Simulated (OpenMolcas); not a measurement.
**Multiconfigurational calculation, with input and output: Cr⁴⁺**

- system: Cr⁴⁺, among 5 point charges of −2 e at 1.8 Å, trigonal bipyramid (D3h), axial distortion 1.11, whose field is part of the energies.
- method: state-averaged CASSCF, active space 2 electrons in the shell 3d, basis ANO-RCC-VTZP, DKH2 scalar Hamiltonian, spin-orbit coupling by RASSI with atomic mean-field integrals (OpenMolcas)

## Key numbers

```
                                 quantity                                                                 value
                                  outcome                                                             converged
      energy of the lowest spin-free term                                                   −1057.31188 hartree
    energy of the lowest spin-orbit level                                                   −1057.31275 hartree
largest spread among components of a term                                                              0.0 cm⁻¹
                                 hardware  1 thread of Arm Neoverse V1, 24 GiB of memory available, shared host
                                wall time                                                                  37 s
```

## Notes

Without dynamic correlation the splittings between terms come out too large, often by 20 to 50 %. Caveats: point charges lack covalency, field too small at true ligand charges.

## Input file
```
&GATEWAY
Coord
1

Cr 0.0 0.0 0.0
Basis=ANO-RCC-VTZP
Group=NoSym
NoMove
AngMom=0.0 0.0 0.0
AMFI
XField
5 Angstrom 0
1.800000 0.000000 0.000000 -2.000000
-0.900000 1.558846 0.000000 -2.000000
-0.900000 -1.558846 0.000000 -2.000000
0.000000 0.000000 1.998000 -2.000000
0.000000 0.000000 -1.998000 -2.000000
&SEWARD
&RASSCF
FileOrb=start.orb
Symmetry=1
Spin=3
nActEl=2 0 0
Inactive=9
Ras2=5
CIRoot=10 10 1
SDav=10
CIMx=300
Iter=120 100
PrWF=0.3
OrbListing=Nothing
MaxOrb=0
LevShft=1.5
>>> COPY $Project.JobIph JOB001
&RASSCF
FileOrb=start.orb
Symmetry=1
Spin=1
nActEl=2 0 0
Inactive=9
Ras2=5
CIRoot=15 15 1
SDav=15
CIMx=300
Iter=120 100
PrWF=0.3
OrbListing=Nothing
MaxOrb=0
LevShft=1.5
>>> COPY $Project.JobIph JOB002
&RASSI
NrOfJobIphs=2 10 15
1 2 3 4 5 6 7 8 9 10
1 2 3 4 5 6 7 8 9 10 11 12 13 14 15
IphNames
JOB001
JOB002
EJob
SpinOrbit
DIPRint=1.0
SOCoupling=1000.0
Subsets=2
Property=9
'ANGMOM' 1 'ANGMOM' 2 'ANGMOM' 3 'MLTPL  1' 1 'MLTPL  1' 2 'MLTPL  1' 3
'AMFI' 1 'AMFI' 2 'AMFI' 3
SOProperty=3
'ANGMOM' 1 'ANGMOM' 2 'ANGMOM' 3
```

The file start.orb holds starting orbitals from an earlier step. A driver script formed the levels outside the program, from RASSI's spin-orbit matrix and the active-space energies, averaged over the components of each term or state.

Launched with:
```bash
OMP_NUM_THREADS=1 MOLCAS_MEM=1689 MOLCAS_PROJECT=a pymolcas a.inp > a.log  # once for each step of the input, in one work folder
```

## Log (extracts)
```
--- SEWARD ---
Basis set label: CR.ANO-RCC...6S5P3D2F1G.

      Electronic valence basis set:
      ------------------
      Associated Effective Charge  24.000000 au
      Associated Actual Charge     24.000000 au
      Nuclear Model: Point charge

      Shell  nPrim  nBasis  Cartesian Spherical Contaminant
         s      21       6        X
         p      15       5        X
         d      10       3                 X
         f       6       2                 X
         g       4       1                 X
                  Relativistic Douglas-Kroll-Hess integrals:
                    - DKH order of Hamiltonian: 2
                    - DKH order of Properties : 0
                  Atomic mean-field integrals
--- RASSCF ---
Wave function specifications:
      -----------------------------

      Number of closed shell electrons          18
      Number of electrons in active shells       2
      Max number of holes in RAS1 space          0
      Max nr of electrons in RAS3 space          0
      Number of inactive orbitals                9
      Number of active orbitals                  5
      Number of secondary orbitals              45
      Spin quantum number                      1.0
      State symmetry                             1
Orbital specifications:
      -----------------------

      Symmetry species                           1
                                                 a
      Frozen orbitals                            0
      Inactive orbitals                          9
      Active orbitals                            5
      RAS1 orbitals                              0
      RAS2 orbitals                              5
      RAS3 orbitals                              0
      Secondary orbitals                        45
      Deleted orbitals                           0
      Number of basis functions                 59
      Number of CSFs                            10
      Number of root(s) required                10
      Iter CI   SX   CI       RASSCF       Energy    max ROT     max BLB   max BLB  Level Ln srch  Step   QN
          iter iter root      energy       change     param      element    value   shift minimum  type update
 Nr of preliminary CI iterations:   1
      Total energies have been shifted. Add                -1000.00 au
        1   1   11    0   -56.82739272    0.00E+00   2.13E-01*   7  21 1 -5.96E-01*  0.88   0.00    SX    NO
        2   1   11    0   -57.24915055   -4.22E-01*  5.43E-02    6  17 1 -9.33E-02*  1.06   0.00    SX    NO
        3   1   10    0   -57.27325794   -2.41E-02*  2.04E-02    7  24 1 -2.40E-02*  1.08   0.00    SX    NO
        4   1   10    0   -57.27613742   -2.88E-03* -7.79E-03    6  17 1 -8.06E-03*  1.08   0.00    SX    NO
        5   1    9    0   -57.27651529   -3.78E-04* -4.49E-03    8  22 1  3.06E-03*  1.09   1.59    LS   YES
        6   1    8    0   -57.27657536   -6.01E-05*  4.74E-04    9  20 1 -8.86E-04*  1.09   1.02    QN   YES
        7   1    7    0   -57.27657781   -2.45E-06*  2.77E-04    7  14 1  3.86E-04*  1.09   1.59    LS   YES
        8   1    7    0   -57.27657820   -3.88E-07*  7.37E-05    7  14 1  1.65E-04*  1.09   1.00    QN   YES
        9   1    6    0   -57.27657825   -4.52E-08* -3.30E-05    7  14 1  8.32E-05   1.09   1.34    QN   YES
       10   1    5    0   -57.27657825   -7.65E-09   6.22E-06    8  10 1 -2.01E-05   1.09   1.18    QN   YES
      Convergence after 10 iterations
       11   1    5    0   -57.27657825   -4.87E-10   6.22E-06    8  10 1 -3.54E-06   1.09   1.18    QN   YES
      Natural orbitals and occupation numbers for root  1
      sym 1:   0.150428   0.849572   0.000000   0.849572   0.150428
      Natural orbitals and occupation numbers for root  2
      sym 1:   0.500001   0.500001   0.000000   0.499999   0.499999
      Natural orbitals and occupation numbers for root  3
      sym 1:   0.500001   0.499999   0.000000   0.500001   0.499999
::    RASSCF root number  1 Total energy:  -1057.31187866
::    RASSCF root number  2 Total energy:  -1057.30673030
::    RASSCF root number  3 Total energy:  -1057.30669964
::    RASSCF root number  4 Total energy:  -1057.30413042
::    RASSCF root number  5 Total energy:  -1057.30413042
::    RASSCF root number  6 Total energy:  -1057.29195562
::    RASSCF root number  7 Total energy:  -1057.29195561
::    RASSCF root number  8 Total energy:  -1057.21633156
::    RASSCF root number  9 Total energy:  -1057.21633155
::    RASSCF root number 10 Total energy:  -1057.21563876
--- RASSCF ---
Wave function specifications:
      -----------------------------

      Number of closed shell electrons          18
      Number of electrons in active shells       2
      Max number of holes in RAS1 space          0
      Max nr of electrons in RAS3 space          0
      Number of inactive orbitals                9
      Number of active orbitals                  5
      Number of secondary orbitals              45
      Spin quantum number                      0.0
      State symmetry                             1
Orbital specifications:
      -----------------------

      Symmetry species                           1
                                                 a
      Frozen orbitals                            0
      Inactive orbitals                          9
      Active orbitals                            5
      RAS1 orbitals                              0
      RAS2 orbitals                              5
      RAS3 orbitals                              0
      Secondary orbitals                        45
      Deleted orbitals                           0
      Number of basis functions                 59
      Number of CSFs                            15
      Number of root(s) required                15
      Iter CI   SX   CI       RASSCF       Energy    max ROT     max BLB   max BLB  Level Ln srch  Step   QN
          iter iter root      energy       change     param      element    value   shift minimum  type update
 Nr of preliminary CI iterations:   1
      Total energies have been shifted. Add                -1000.00 au
        1   1    9    0   -57.19243733    0.00E+00   8.32E-03   13  30 1 -7.86E-03*  1.09   0.00    SX    NO
        2   1    9    0   -57.19292242   -4.85E-04*  2.88E-03    8  22 1 -4.85E-03*  1.08   0.00    SX    NO
        3   1    9    0   -57.19298694   -6.45E-05* -1.22E-03    9  21 1 -1.70E-03*  1.08   0.00    SX    NO
        4   1    8    0   -57.19299781   -1.09E-05*  5.08E-04    8  22 1 -6.92E-04*  1.08   0.00    SX    NO
        5   1    7    0   -57.19299974   -1.93E-06* -3.79E-04    7  23 1 -2.79E-04*  1.08   1.75    LS   YES
        6   1    7    0   -57.19300017   -4.31E-07* -6.37E-05    7  26 1 -4.08E-05   1.08   1.00    QN   YES
        7   1    6    0   -57.19300018   -1.27E-08*  5.61E-05   10  19 1 -1.92E-05   1.08   1.83    QN   YES
        8   1    4    0   -57.19300018   -3.45E-09   1.47E-06    8  25 1  3.63E-06   1.08   1.01    QN   YES
      Convergence after  8 iterations
        9   1    4    0   -57.19300018   -2.30E-11   1.47E-06    8  25 1  1.28E-06   1.08   1.01    QN   YES
      Natural orbitals and occupation numbers for root  1
      sym 1:  -0.000000   0.447196   0.447196   0.552804   0.552804
      Natural orbitals and occupation numbers for root  2
      sym 1:   0.447196   0.552804  -0.000000   0.447196   0.552804
      Natural orbitals and occupation numbers for root  3
      sym 1:   0.707957   0.000000   0.292042   0.292043   0.707957
::    RASSCF root number  1 Total energy:  -1057.23384146
::    RASSCF root number  2 Total energy:  -1057.23384146
::    RASSCF root number  3 Total energy:  -1057.23306635
::    RASSCF root number  4 Total energy:  -1057.23306635
::    RASSCF root number  5 Total energy:  -1057.22757060
::    RASSCF root number  6 Total energy:  -1057.19517671
::    RASSCF root number  7 Total energy:  -1057.19509154
::    RASSCF root number  8 Total energy:  -1057.18973508
::    RASSCF root number  9 Total energy:  -1057.18973508
::    RASSCF root number 10 Total energy:  -1057.18890174
::    RASSCF root number 11 Total energy:  -1057.18890174
::    RASSCF root number 12 Total energy:  -1057.18721125
::    RASSCF root number 13 Total energy:  -1057.18721125
::    RASSCF root number 14 Total energy:  -1057.18561303
::    RASSCF root number 15 Total energy:  -1057.02603912
--- RASSI ---
SPIN-FREE ENERGIES:
  (Shifted by EMIN (a.u.) =      -1057.3118786578)

 SF State       Relative EMIN(au)   Rel lowest level(eV)    D:o, cm**(-1)      L_eff

     1             0.0000000000        0.0000000000              0.0000         3.0
     2             0.0051483553        0.1400938849           1129.9334         3.0
     3             0.0051790153        0.1409281861           1136.6625         3.0
     4             0.0077482335        0.2108401739           1700.5407         3.0
     5             0.0077482349        0.2108402121           1700.5410         3.0
     6             0.0199230408        0.5421335574           4372.6020         3.0
     7             0.0199230456        0.5421336881           4372.6031         3.0
    11             0.0780371986        2.1235003518          17127.1854         2.0
    12             0.0780371993        2.1235003713          17127.1855         2.0
    13             0.0788123070        2.1445921260          17297.3020         2.2
    14             0.0788123083        2.1445921616          17297.3023         2.2
    15             0.0843080570        2.2941391039          18503.4797         2.2
     8             0.0955471024        2.5999691092          20970.1651         1.0
     9             0.0955471052        2.5999691852          20970.1657         1.0
    10             0.0962399000        2.6188210922          21122.2166         1.0
    16             0.1167019506        3.1756218535          25613.1176         4.0
    17             0.1167871221        3.1779394870          25631.8106         4.0
    18             0.1221435735        3.3236959555          26807.4158         3.9
    19             0.1221435767        3.3236960444          26807.4165         3.9
    20             0.1229769138        3.3463722996          26990.3128         4.0
    21             0.1229769162        3.3463723653          26990.3133         4.0
    22             0.1246674105        3.3923730599          27361.3340         4.0
    23             0.1246674105        3.3923730599          27361.3340         4.0
    24             0.1262656295        3.4358628144          27712.1025         3.9
    25             0.2858395368        7.7780900396          62734.5270         0.1
     Dipole printing threshold changed to   1.00000000E+00

++ Dipole transition strengths (spin-free states):
   -----------------------------------------------
     for osc. strength at least  1.00000000E+00

  ( Max oscillator strength is only    2.0974122762120242E-005 )
--
Eigenvalues of complex Hamiltonian:
   -----------------------------------
  (Shifted by EMIN (a.u.) =      -1057.3118786578)

 SO State       Relative EMIN(au)   Rel lowest level(eV)    D:o, cm**(-1)     J-value

     1            -0.0008747507        0.0000000000              0.0000         2.7
     2            -0.0004296910        0.0121106903             97.6793         2.8
     3            -0.0004296911        0.0121106877             97.6793         2.8
     4             0.0028023340        0.1000585715            807.0268         1.4
     5             0.0028023342        0.1000585774            807.0269         1.4
     6             0.0050438075        0.1610521732           1298.9734         1.7
     7             0.0050742830        0.1618814517           1305.6620         1.7
     8             0.0070096357        0.2145450820           1730.4228         3.0
     9             0.0073542717        0.2239231070           1806.0617         1.6
    10             0.0073542717        0.2239231070           1806.0617         1.6
    11             0.0078105197        0.2363382472           1906.1965         3.6
    12             0.0078589356        0.2376557098           1916.8226         3.2
    13             0.0078589368        0.2376557439           1916.8228         3.2
    14             0.0082459868        0.2481879098           2001.7705         2.8
    15             0.0082459870        0.2481879149           2001.7705         2.8
    16             0.0186680790        0.5317874866           4289.1553         2.8
    17             0.0186680790        0.5317874852           4289.1553         2.8
    18             0.0202287351        0.5742551020           4631.6798         3.0
    19             0.0202287399        0.5742552316           4631.6808         3.0
    20             0.0214806214        0.6083206644           4906.4370         2.6
    21             0.0214808238        0.6083261719           4906.4815         2.6
    22             0.0778961857        2.1434663751          17288.2222         1.8
    23             0.0778961865        2.1434663946          17288.2224         1.8
    24             0.0786349634        2.1635695403          17450.3652         1.3
    25             0.0786349647        2.1635695750          17450.3655         1.3
    26             0.0839892485        2.3092670581          18625.4949         2.1
    27             0.0942095514        2.5873756702          20868.5922         0.1
    28             0.0948106479        2.6037323374          21000.5176         1.0
    29             0.0950927977        2.6114100241          21062.4423         0.7
    30             0.0950927996        2.6114100764          21062.4427         0.7
    31             0.0965133727        2.6500658394          21374.2225         1.0
    32             0.0965133726        2.6500658388          21374.2225         1.0
    33             0.0969147431        2.6609876854          21462.3131         1.8
    34             0.0969147440        2.6609877090          21462.3133         1.8
    35             0.0971376676        2.6670537706          21511.2394         2.0
    36             0.1167239746        3.2000243343          25809.9369         2.9
    37             0.1168091282        3.2023414829          25828.6259         2.9
    38             0.1221788559        3.3484592168          27007.1449         3.4
    39             0.1221788592        3.3484593057          27007.1457         3.4
    40             0.1229962870        3.3707026512          27186.5503         3.9
    41             0.1229962894        3.3707027169          27186.5509         3.9
Weights of the five most important spin-orbit-free states for each spin-orbit state.

 SO State  Total energy (au)           Spin-free states, spin, and weights
 -------------------------------------------------------------------------------------------------------
    1        -0.000875       1 1.0  0.9028    4 1.0  0.0483    5 1.0  0.0483   15 0.0  0.0005   24 0.0  0.0000
    2        -0.000430       1 1.0  0.9503    5 1.0  0.0490   11 0.0  0.0003    6 1.0  0.0002    7 1.0  0.0002
    3        -0.000430       1 1.0  0.9503    4 1.0  0.0490   12 0.0  0.0003    6 1.0  0.0002    7 1.0  0.0002
    4         0.002802       2 1.0  0.4996    3 1.0  0.4929    6 1.0  0.0062   14 0.0  0.0007    4 1.0  0.0003
    5         0.002802       2 1.0  0.4996    3 1.0  0.4929    7 1.0  0.0062   13 0.0  0.0007    5 1.0  0.0003
    6         0.005044       2 1.0  0.9939    6 1.0  0.0030    7 1.0  0.0030   16 0.0  0.0000    1 1.0  0.0000
    7         0.005074       3 1.0  0.9939    6 1.0  0.0030    7 1.0  0.0030   17 0.0  0.0000    1 1.0  0.0000
    8         0.007010       4 1.0  0.5000    5 1.0  0.5000    8 1.0  0.0000    9 1.0  0.0000    3 1.0  0.0000
    9         0.007354       3 1.0  0.5032    2 1.0  0.4966   23 0.0  0.0002    5 1.0  0.0000    4 1.0  0.0000
   10         0.007354       3 1.0  0.5032    2 1.0  0.4966   22 0.0  0.0002    5 1.0  0.0000    4 1.0  0.0000
   11         0.007811       4 1.0  0.4514    5 1.0  0.4514    1 1.0  0.0968   24 0.0  0.0002   15 0.0  0.0001
   12         0.007859       4 1.0  0.9267    1 1.0  0.0494    7 1.0  0.0117    6 1.0  0.0117   12 0.0  0.0004
```

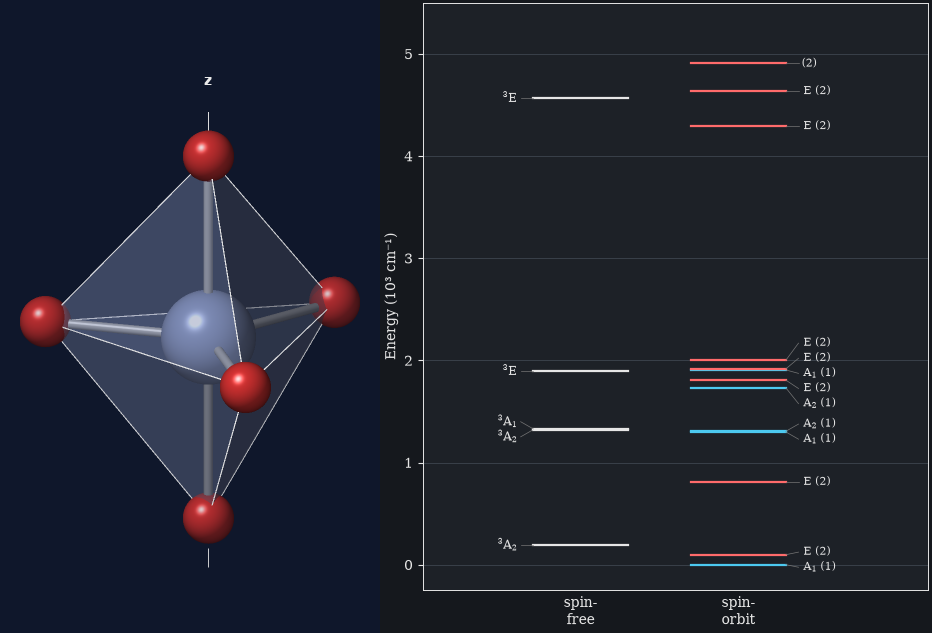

Figure 1. Cr⁴⁺ (3d²) among 5 point charges of −2 e at 1.8 Å, arranged as: trigonal bipyramid (D3h), axial distortion 1.11, with its levels. Labels give the representation in O, Td, D4 or D3 as the site allows (double group for half-integer spin) where it could be assigned and, in brackets, the degeneracy; spin-free states, where drawn, share the zero of the spin-orbit levels. The ground level is A₁, non-degenerate, 100 % from states of spin multiplicity 3. The next level lies at 98 cm⁻¹ (E). The lowest spin-free state is ³A₂, from the free-ion F term; of the same spin there follow at 1,130 cm⁻¹ (³A₂), 1,140 cm⁻¹ (³A₁) and 1,700 cm⁻¹ (³E) above it.
